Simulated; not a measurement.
**Collinear magnetic orders of EuNi2Ge2**

Aim: find out whether EuNi2Ge2 carries moments, and which collinear order costs least.

Calculated with an electronic-structure code; PBEsol with U = 6 eV on Eu f; plane-wave spin-polarised DFT, collinear, default PAW files, self-consistent single point.

### 1. The structure

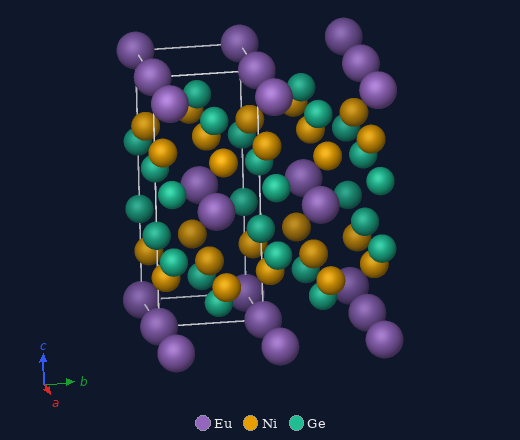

The cell as given, slightly off an axis (europium purple, nickel orange, germanium teal). 2×2×1 cells are drawn. This picture shows the conventional cell, with its axes. Some periodic images of atoms are drawn too.

### 2. Order 1, typed as ferro +++

A self-consistent run from these starting moments shows which magnetic state they lead to.

All moments start parallel, the simplest order.

Contents of input.yaml:

```yaml
crystal:
  lattice:
    - [-2.0531495496, 2.0531495496, 5.0246301279]
    - [2.0531495496, -2.0531495496, 5.0246301279]
    - [2.0531495496, 2.0531495496, -5.0246301279]
  atoms:
    - { symbol: Eu, position: [0.0, 0.0, 0.0], spin: 7.0 }
    - { symbol: Ni, position: [0.25, 0.75, 0.5], spin: 1.0 }
    - { symbol: Ni, position: [0.75, 0.25, 0.5], spin: 1.0 }
    - { symbol: Ge, position: [0.63527249, 0.63527249, 0.0] }
    - { symbol: Ge, position: [0.36472751, 0.36472751, 0.0] }
magnetization:
  spin_polarized: true
kpoints:
  mp_grid: { grid: [14, 14, 14] }
hamiltonian:
  xc: pbesol
  hubbard:
    sites: [{ species: Eu, l: f, u_eff: 6.0 }]
    projectors: ortho-atomic
scf:
  occupations: { method: fermi_dirac, width: 0.1 }
  lower_state_search: "off"
checkpoint:
  write: ground.run
  compress: false
  write_wavefunctions: false
  write_every: 100000
```

Started as:

```sh
> dft run input.yaml --threads 4 --pin off --max-ram 8192MiB --backend cpu --events-out ev --progress --plain --runs-dir out
```

Numbers of over 12 decimals in the logs are rounded to 6 here.

What it wrote:

```text
Engine: dft, aarch64-unknown-linux-gnu
Pseudopotentials: kind: paw
Pseudopotential: Eu, paw, valence charge 17, recommended cutoff 420 eV (normal), Eu.paw
Pseudopotential: Ni, paw, valence charge 18, recommended cutoff 420 eV (normal), Ni.paw
Pseudopotential: Ge, paw, valence charge 14, recommended cutoff 420 eV (normal), Ge.paw
Functional definition: PBEsol
  exchange = pbesol_x
  correlation = pbesol_c
Crystal: 5 atoms, lattice volume = 84.724 Å³
Basis set: ecut = 420 eV, 1677 PW (Γ)
Bands: 54, of which v1, the nominal top of the filled ones, is band 41 counted from 1 (40 counted from 0)
Symmetry: 16 space group operations
Space group: I4/mmm (ITA 139), of the structure as read, at distance tolerance 4.4e-5 Å
Magnetic group: BNS 139.531 (UNI 1191), of the structure as read, at distance tolerance 4.4e-5 Å
k-points: 244 of 2744
Non-local potential: Eu, projectors of the file, l = 0: 3, l = 1: 2, l = 2: 2, l = 3: 3
Non-local potential: Ni, projectors of the file, l = 0: 3, l = 1: 2, l = 2: 3, l = 3: 1
Non-local potential: Ge, projectors of the file, l = 0: 2, l = 1: 2, l = 2: 3, l = 3: 1
PAW form: soft (Blöchl's): semilocal exchange-correlation on the pseudo side does not see the compensation charge
PAW frozen core: Eu, regenerated for the run's functional, and the local potential with it (the file was generated under x = pbe(κ = 0.804, μ = 0.219515), c = pbe(β = 0.066725))
PAW frozen core: Ni, regenerated for the run's functional, and the local potential with it (the file was generated under x = pbe(κ = 0.804, μ = 0.219515), c = pbe(β = 0.066725))
PAW frozen core: Ge, regenerated for the run's functional, and the local potential with it (the file was generated under x = pbe(κ = 0.804, μ = 0.219515), c = pbe(β = 0.066725))
PAW one-centre angular grid: Eu, 590 points (default); XC on 64 Gauss nodes
PAW one-centre angular grid: Ni, 590 points (default); XC on 64 Gauss nodes
PAW one-centre angular grid: Ge, 590 points (default); XC on 64 Gauss nodes
Initial density: superposition of atomic densities (chi_scale 0.1, normalization cell)
Starting moments: Σ|m| = 9 μB on 3 of 5 sites
Initial wavefunctions: pseudopotential atomic-orbital guess
Functional: x = pbesol(κ = 0.804, μ = 0.123457), c = pbesol(β = 0.046)
SCF iter   1: F=—  HF=-28782.951395 eV  |F-HF|=—  |Δ(HF+E_count)|=         —  Δρ=2.20e-1 (↑2.20e-1 ↓1.98e-1)  dr2=1.17e1  dr2_m=3.12e1  M=7.871 μB ∫|m|=7.892 μB  β_m=0.30  ethr=3.10e-3  ⟨swp⟩=5.9  Hψ=87706  notcnv=0  defer=144
preconditioner: auto → Kerker (q_TF=auto, 2.708 Å⁻¹)  [metal: Δε(μ)=0.007 eV  Ē_g=15.825 eV  σ=0.100 eV  W_gap=0.02  n_scr=32 (ndim 8)  ℏωp=32.0 eV  f_vac=0.000  D(μ)=2.51/eV (n_scr^D=14)]
spin=Collinear: Kerker preconditioning applied to the charge; magnetization (m = ρ↑ − ρ↓) channel mixes plain (no charge-response kernel on spin).
SCF iter   2: F=—  HF=-28783.308207 eV  |F-HF|=—  |Δ(HF+E_count)|=   3.57e-1  Δρ=1.56e-1 (↑1.56e-1 ↓1.20e-1)  dr2=1.69e0  dr2_m=1.44e1  M=8.033 μB ∫|m|=8.088 μB  β_m=0.30  ethr=3.10e-3  ⟨swp⟩=3.1  Hψ=52791  notcnv=0  defer=2339
SCF iter   3: F=—  HF=-28783.717732 eV  |F-HF|=—  |Δ(HF+E_count)|=   4.10e-1  Δρ=1.03e-1 (↑1.03e-1 ↓9.42e-2)  dr2=1.86e0  dr2_m=7.29e0  M=7.709 μB ∫|m|=7.757 μB  β_m=0.30  ethr=2.09e-3  ⟨swp⟩=2.3  Hψ=42129  notcnv=0  defer=2365
SCF iter   4: F=—  HF=-28783.762239 eV  |F-HF|=—  |Δ(HF+E_count)|=   4.45e-2  Δρ=6.55e-2 (↑6.00e-2 ↓6.55e-2)  dr2=1.82e-1  dr2_m=3.02e0  M=7.650 μB ∫|m|=7.709 μB  β_m=0.30  ethr=2.09e-3  ⟨swp⟩=3.2  Hψ=42149  notcnv=0  defer=2356
SCF iter   5: F=—  HF=-28784.097737 eV  |F-HF|=—  |Δ(HF+E_count)|=   3.35e-1  Δρ=6.53e-2 (↑6.53e-2 ↓4.68e-2)  dr2=3.92e-1  dr2_m=2.40e0  M=7.662 μB ∫|m|=7.717 μB  β_m=0.30  ethr=2.25e-4  ⟨swp⟩=3.4  Hψ=57830  notcnv=0  defer=2395
SCF iter   6: F=—  HF=-28783.973018 eV  |F-HF|=—  |Δ(HF+E_count)|=   1.25e-1  Δρ=3.53e-2 (↑3.53e-2 ↓3.30e-2)  dr2=6.44e-2  dr2_m=8.88e-1  M=7.579 μB ∫|m|=7.638 μB  β_m=0.30  ethr=2.25e-4  ⟨swp⟩=3.4  Hψ=50264  notcnv=0  defer=2385
SCF iter   7: F=—  HF=-28784.005109 eV  |F-HF|=—  |Δ(HF+E_count)|=   3.21e-2  Δρ=2.70e-2 (↑2.17e-2 ↓2.70e-2)  dr2=4.92e-2  dr2_m=4.53e-1  M=7.466 μB ∫|m|=7.525 μB  β_m=0.30  ethr=7.95e-5  ⟨swp⟩=2.4  Hψ=45499  notcnv=0  defer=2379
SCF iter   8: F=—  HF=-28784.019163 eV  |F-HF|=—  |Δ(HF+E_count)|=   1.41e-2  Δρ=1.94e-2 (↑1.74e-2 ↓1.94e-2)  dr2=1.25e-2  dr2_m=2.60e-1  M=7.432 μB ∫|m|=7.492 μB  β_m=0.30  ethr=6.07e-5  ⟨swp⟩=2.0  Hψ=32171  notcnv=0  defer=2228
SCF iter   9: F=—  HF=-28784.033888 eV  |F-HF|=—  |Δ(HF+E_count)|=   1.47e-2  Δρ=1.45e-2 (↑1.31e-2 ↓1.45e-2)  dr2=6.26e-3  dr2_m=1.47e-1  M=7.395 μB ∫|m|=7.453 μB  β_m=0.30  ethr=1.55e-5  ⟨swp⟩=2.1  Hψ=40496  notcnv=0  defer=2228
Mixer restart at iter 9: flushing history
spin-set hold released at iteration 9 (site moments contracting): the magnetisation degrees of freedom join the quasi-Newton model from the next iteration; the mixer history was flushed
SCF iter  10: F=—  HF=-28784.040547 eV  |F-HF|=—  |Δ(HF+E_count)|=   6.66e-3  Δρ=1.12e-2 (↑1.12e-2 ↓1.01e-2)  dr2=5.85e-4  dr2_m=8.74e-2  M=7.368 μB ∫|m|=7.426 μB  β_m=0.65  ethr=7.73e-6  ⟨swp⟩=1.5  Hψ=33021  notcnv=0  defer=2228
SCF iter  11: F=—  HF=-28784.086720 eV  |F-HF|=—  |Δ(HF+E_count)|=   4.62e-2  Δρ=1.49e-2 (↑9.11e-3 ↓1.49e-2)  dr2=3.42e-1  dr2_m=1.26e-2  M=7.208 μB ∫|m|=7.261 μB  β_m=0.65  ethr=7.23e-7  ⟨swp⟩=3.5  Hψ=65125  notcnv=0  defer=2225
SCF iter  12: F=—  HF=-28784.052315 eV  |F-HF|=—  |Δ(HF+E_count)|=   3.44e-2  Δρ=3.31e-3 (↑3.31e-3 ↓1.41e-3)  dr2=2.16e-3  dr2_m=4.24e-3  M=7.223 μB ∫|m|=7.277 μB  β_m=0.82  ethr=7.23e-7  ⟨swp⟩=3.1  Hψ=69226  notcnv=0  defer=2223
SCF iter  13: F=—  HF=-28784.053994 eV  |F-HF|=—  |Δ(HF+E_count)|=   1.68e-3  Δρ=2.48e-3 (↑1.76e-3 ↓2.48e-3)  dr2=5.00e-3  dr2_m=1.98e-3  M=7.203 μB ∫|m|=7.255 μB  β_m=0.75  ethr=7.23e-7  ⟨swp⟩=2.8  Hψ=48957  notcnv=0  defer=2223
SCF iter  14: F=—  HF=-28784.052970 eV  |F-HF|=—  |Δ(HF+E_count)|=   1.02e-3  Δρ=4.44e-4 (↑1.87e-4 ↓4.44e-4)  dr2=1.93e-4  dr2_m=2.90e-5  M=7.163 μB ∫|m|=7.214 μB  β_m=0.86  ethr=7.23e-7  ⟨swp⟩=2.1  Hψ=45296  notcnv=0  defer=2223
SCF iter  15: F=—  HF=-28784.052955 eV  |F-HF|=—  |Δ(HF+E_count)|=   1.46e-5  Δρ=2.06e-4 (↑1.37e-4 ↓2.06e-4)  dr2=7.08e-5  dr2_m=1.05e-6  M=7.159 μB ∫|m|=7.209 μB  β_m=0.69  ethr=2.38e-7  ⟨swp⟩=2.0  Hψ=35221  notcnv=0  defer=2223
SCF iter  16: F=—  HF=-28784.052949 eV  |F-HF|=—  |Δ(HF+E_count)|=   5.92e-6  Δρ=7.45e-5 (↑5.31e-5 ↓7.45e-5)  dr2=1.04e-5  dr2_m=1.36e-7  M=7.158 μB ∫|m|=7.208 μB  β_m=0.72  ethr=8.75e-8  ⟨swp⟩=2.0  Hψ=30544  notcnv=0  defer=2223
SCF iter  17: F=—  HF=-28784.052948 eV  |F-HF|=—  |Δ(HF+E_count)|=   6.75e-7  Δρ=8.79e-6 (↑8.79e-6 ↓7.55e-6)  dr2=1.41e-7  dr2_m=4.70e-9  M=7.158 μB ∫|m|=7.209 μB  β_m=0.86  ethr=1.29e-8  ⟨swp⟩=2.0  Hψ=31673  notcnv=0  defer=2223
SCF iter  18: F=-28784.052948 eV  HF=-28784.052948 eV  |F-HF|=3.42e-10  |Δ(HF+E_count)|=   2.20e-8  Δρ=1.34e-6 (↑1.34e-6 ↓1.15e-6)  dr2=2.25e-9  dr2_m=7.48e-10  M=7.158 μB ∫|m|=7.209 μB  ethr=1.23e-10  ⟨swp⟩=10.7  Hψ=101464  notcnv=0
SCF 1 converged in 18 iterations: F = -28784.052948 eV  dr2 = 2.25e-9
  greatest PAW one-centre occupation: 1.001 electrons in one spin orbital (limit 2), on the Ni atom at site 2 (counted from 0), in its partial waves of l = 1
SCF converged after 18 iterations
Magnetization: 7.1583 μB (44.0791 up, 36.9209 down)
Absolute magnetization: 7.2079 μB (∫|ρ↑−ρ↓|, with the PAW one-centre terms)
Spin contamination: 0.1237 ħ² per cell (⟨S²⟩ above its minimum at these occupations)
Per-site moments (μB) at R_I (Å): [(6.884403, 1.322497), (0.027135, 0.971318), (0.027135, 0.971318), (-0.004477, 0.971318), (-0.004477, 0.971318)]
Free energy (F): -28784.052948 eV
Harris-Foulkes:  -28784.052948 eV  (|F-HF|=3.42e-10)
Internal energy: -28783.936661 eV  (E = F + TS)
E sigma→0 (E₀):  -28783.994805 eV
Entropy (-TS):   -0.116287 eV (-23.257 meV/atom)
Fermi energy:    13.837132 eV
--- Per-component energies (eV) ---
  E_band       = -818.619065
  E_kinetic    = 1148.219583
  E_local      = -14700.977688  (includes V_loc(G=0)·N_el)
  E_nonlocal   = 2598.501356
  E_hartree    = 6310.457970
  E_xc         = -497.212454
  E_vxc        = -553.697442  (∫ρ·V_xc dr)
  E_hubbard    = 0.307099  (on-site DFT+U / exact-exchange correction)
  E_vhub       = -20.144175  (the Hubbard potential's part of the band-sum identity)
  E_paw        = -13443.563904  (= ΣΔE_a)
  E_vpaw       = -1911.435532  (= ΣTr[D̂ρ^β])
  E_aug_tail   = 0.001557  (compensation charges beyond the density's cutoff)
  E_ewald      = -10202.487460
  E_core_change = 2.817281  (= ΣΔE_core)
  E_smearing   = -0.116287  (= −TS)
  E_closure    = -0.000000  (closes the sum)
  Σ components = -28784.052948   (vs F -28784.052948, Δ=0.00e0)
Occupation matrices written to <dir>
```

Run time: 64 s. Hardware: 4 threads of Arm Neoverse V1, shared host; peak memory 1.9 GiB; 4.1 min of CPU time.

Reading the cycles: dr2 is the Hartree energy of the density residual (eV), the measure of convergence; HF is the Harris–Foulkes estimate of the energy, which meets the free energy F at convergence.

Site moment by atom:

```
atom  site moment (μB)
 Eu1              6.88
 Ni2              0.03
 Ni3              0.03
 Ge4              0.00
 Ge5              0.00
```

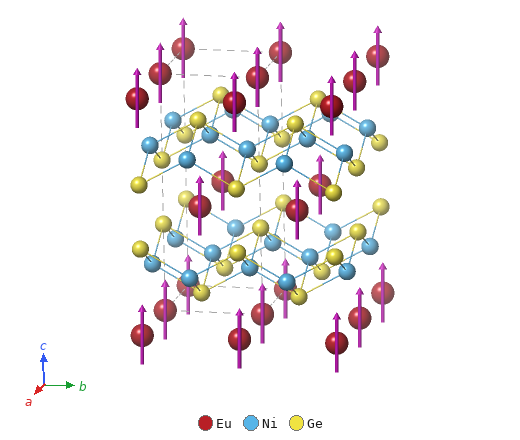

Site moment as arrows, the longest 6.88 μB. Up and down stand for the sign. Arrows give size and sign along the axis of quantisation, drawn up and down the page. 2×2×1 conventional cells are drawn. Some periodic images of atoms are drawn too.

The run ends ferromagnetic, with moments up to 6.88 μB; some typed moments fell under 0.15 μB.

### 3. Start 2: ferri ++−

Opposed moments come next; the k mesh has the same density, so that energies compare.

input.yaml, as its differences from that of step 2:

```diff
@@ -8,3 +8,3 @@
     - { symbol: Ni, position: [0.25, 0.75, 0.5], spin: 1.0 }
-    - { symbol: Ni, position: [0.75, 0.25, 0.5], spin: 1.0 }
+    - { symbol: Ni, position: [0.75, 0.25, 0.5], spin: -1.0 }
     - { symbol: Ge, position: [0.63527249, 0.63527249, 0.0] }
```

What it wrote:

```text
[...]
Crystal: 5 atoms, lattice volume = 84.724 Å³
Basis set: ecut = 420 eV, 1677 PW (Γ)
Bands: 54, of which v1, the nominal top of the filled ones, is band 41 counted from 1 (40 counted from 0)
Symmetry: 8 space group operations
[...]
k-points: 244 of 2744 (time reversal used)
[...]
Starting moments: Σ|m| = 9 μB on 3 of 5 sites
[...]
SCF iter   1: F=—  HF=-28782.971876 eV  |F-HF|=—  |Δ(HF+E_count)|=         —  Δρ=2.32e-1 (↑2.32e-1 ↓1.84e-1)  dr2=1.18e1  dr2_m=3.13e1  M=7.459 μB ∫|m|=7.868 μB  β_m=0.30  ethr=3.10e-3  ⟨swp⟩=5.8  Hψ=87126  notcnv=0  defer=215
[...]
SCF iter  21: F=-28784.052948 eV  HF=-28784.052948 eV  |F-HF|=5.96e-8  |Δ(HF+E_count)|=   7.10e-8  Δρ=4.61e-6 (↑4.45e-6 ↓4.61e-6)  dr2=6.17e-8  dr2_m=1.18e-10  M=7.158 μB ∫|m|=7.209 μB  ethr=1.44e-11  ⟨swp⟩=1.6  Hψ=80573  notcnv=0
SCF 1 converged in 21 iterations: F = -28784.052948 eV  dr2 = 6.17e-8
[...]
SCF converged after 21 iterations
an eigenvalue changed by more than its tolerance at an iteration that met the thresholds in force, so the SCF went on 2 times, its first undamped step at iteration 19: the last check found none over its tolerance
Magnetization: 7.1583 μB (44.0792 up, 36.9208 down)
Absolute magnetization: 7.2079 μB (∫|ρ↑−ρ↓|, with the PAW one-centre terms)
[...]
Per-site moments (μB) at R_I (Å): [(6.884404, 1.322497), (0.027137, 0.971318), (0.027133, 0.971318), (-0.00447768, 0.971318), (-0.00447768, 0.971318)]
Free energy (F): -28784.052948 eV
[...]
Internal energy: -28783.936660 eV  (E = F + TS)
E sigma→0 (E₀):  -28783.994804 eV
Entropy (-TS):   -0.116288 eV (-23.258 meV/atom)
Fermi energy:    13.837134 eV
[...]
Occupation matrices written to <dir>
```

The job ended after 2.6 min (4 threads; peak memory 1.9 GiB).

Site moment by atom:

```
atom  site moment (μB)
 Eu1              6.88
 Ni2              0.03
 Ni3              0.03
 Ge4              0.00
 Ge5              0.00
```

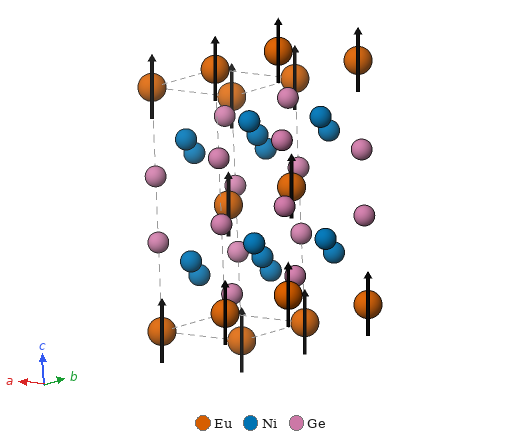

Site moment as arrows, the longest 6.88 μB. Up and down stand for the sign. Arrows give size and sign along the axis of quantisation, drawn up and down the page. 1×2×1 conventional cells are drawn. Some periodic images of atoms are drawn too.

The run ends ferromagnetic, with moments up to 6.88 μB; some typed moments fell under 0.15 μB.

### 4. Order 3, typed as antiferro q=(0,1/2,0) +−+−−+

Wavevectors q are in fractions of the reciprocal vectors of the first cell as typed.

This order needs a doubled cell of 10 atoms.

input.yaml, the sections that differ from step 3:

```yaml
crystal:
  lattice:
    - [-2.0531495496, 2.0531495496, 5.0246301279]
    - [4.1062990992, -4.1062990992, 10.0492602558]
    - [2.0531495496, 2.0531495496, -5.0246301279]
  atoms:
    - { symbol: Eu, position: [0.0, 0.0, 0.0], spin: 7.0 }
    - { symbol: Eu, position: [0.0, 0.5, 0.0], spin: -7.0 }
    - { symbol: Ni, position: [0.25, 0.375, 0.5], spin: 1.0 }
    - { symbol: Ni, position: [0.25, 0.875, 0.5], spin: -1.0 }
    - { symbol: Ni, position: [0.75, 0.125, 0.5], spin: -1.0 }
    - { symbol: Ni, position: [0.75, 0.625, 0.5], spin: 1.0 }
    - { symbol: Ge, position: [0.63527249, 0.317636245, 0.0] }
    - { symbol: Ge, position: [0.63527249, 0.817636245, 0.0] }
    - { symbol: Ge, position: [0.36472751, 0.182363755, 0.0] }
    - { symbol: Ge, position: [0.36472751, 0.682363755, 0.0] }
kpoints:
  mp_grid: { grid: [14, 7, 14] }
# magnetization, hamiltonian, scf, checkpoint: as in step 3
```

What it wrote:

```text
[...]
Crystal: 10 atoms, lattice volume = 169.448 Å³
Basis set: ecut = 420 eV, 3335 PW (Γ)
Bands: 108, of which v1, the nominal top of the filled ones, is band 81 counted from 1 (80 counted from 0)
Symmetry: 4 space group operations
[...]
k-points: 372 of 1372
[...]
Starting moments: Σ|m| = 18 μB on 6 of 10 sites
[...]
Free energy (F): -57568.101174 eV
[...]
Internal energy: -57567.869787 eV  (E = F + TS)
E sigma→0 (E₀):  -57567.985480 eV
Entropy (-TS):   -0.231387 eV (-23.139 meV/atom)
Fermi energy:    13.836785 eV
[...]
Occupation matrices written to <dir>
[key lines of the parts left out:]
SCF converged after 21 iterations
Magnetization: 0.0000 μB (81.0000 up, 81.0000 down)
```

Wall time 5.1 min (4 threads); peak memory 7.3 GiB; 20 min of CPU time.

Site moment by atom:

```
atom  site moment (μB)
 Eu1              6.88
 Eu2             -6.88
 Ni3             -0.01
 Ni4              0.01
 Ni5              0.01
 Ni6             -0.01
 Ge7              0.00
 Ge8              0.00
 Ge9              0.00
Ge10              0.00
```

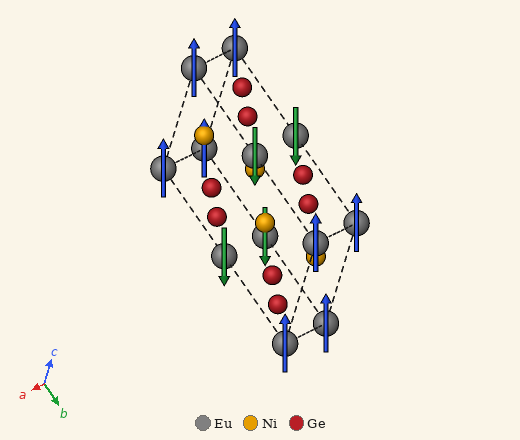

Site moment as arrows, the longest 6.88 μB. Up and down stand for the sign. Arrows give size and sign along the axis of quantisation, drawn up and down the page. The two directions have two colours. Some periodic images of atoms are drawn too.

The run ends antiferromagnetic, with moments up to 6.88 μB; some typed moments fell under 0.15 μB, 0.472 meV an atom above the first run in free energy.

(Continued in part 2 of 2.)

[Logs and program files are shortened in this print: banners, set-up blocks, solver, clock and traceback lines can be left out without a mark of their own.]

[Logs are printed without paths, hosts, clocks, repeated set-up lines and the standing remarks that a program may print on its own settings, such as how far it seeks lower states.]

[Hosts, paths, dates, database ids (printed as entryN), source tags and the programs' standing remarks are cut or masked in the printed files.]

[Where a cell is said to come from a database of computed structures, the database is the Materials Project.]
